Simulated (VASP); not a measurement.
# PbS: density of states

Galena (PbS), cubic, space group Fm3̄m (No. 225); a = 6.004 Å. Computed with PBE in VASP (8 × 8 × 8 k-points). The cell was relaxed with PBE. Zero is the top of the valence band.

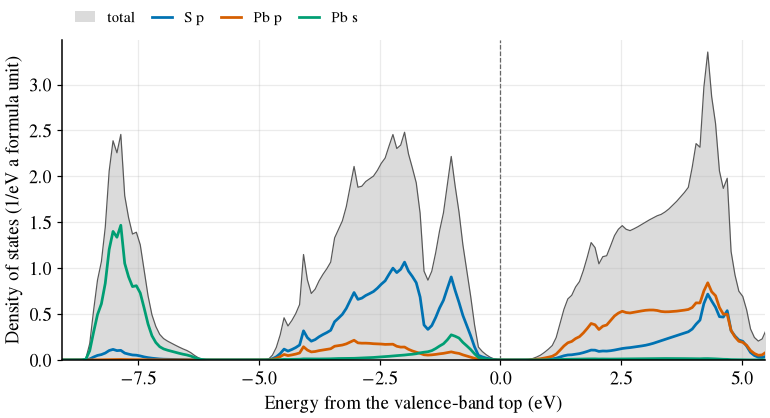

Between 0 and 0.49 eV the mesh has no states: that is the gap. From about −4.7 eV up to zero the filled states follow one another without a break and hold 6 electrons a formula unit; taken together they are mainly S p (about 35 %). The next group, from −8.6 to −6.3 eV, holds 2 electrons: mostly Pb s (about 60 %). The run's other 12 electrons a formula unit lie deeper. Gaps from PBE tend to be too small. Shares are parts of the total, and like the curves by orbital they count only what lies inside spheres round the atoms. No spin–orbit coupling is included, which for Pb changes the states noticeably.

Cost of the run (VASP, SCF and DOS, PBE, PbS, 2 atoms, k-mesh 8×8×8, cutoff 400 eV): 6.6 s of wall time on 2 MPI ranks of AMD EPYC 9R45 (Zen 5), shared host.
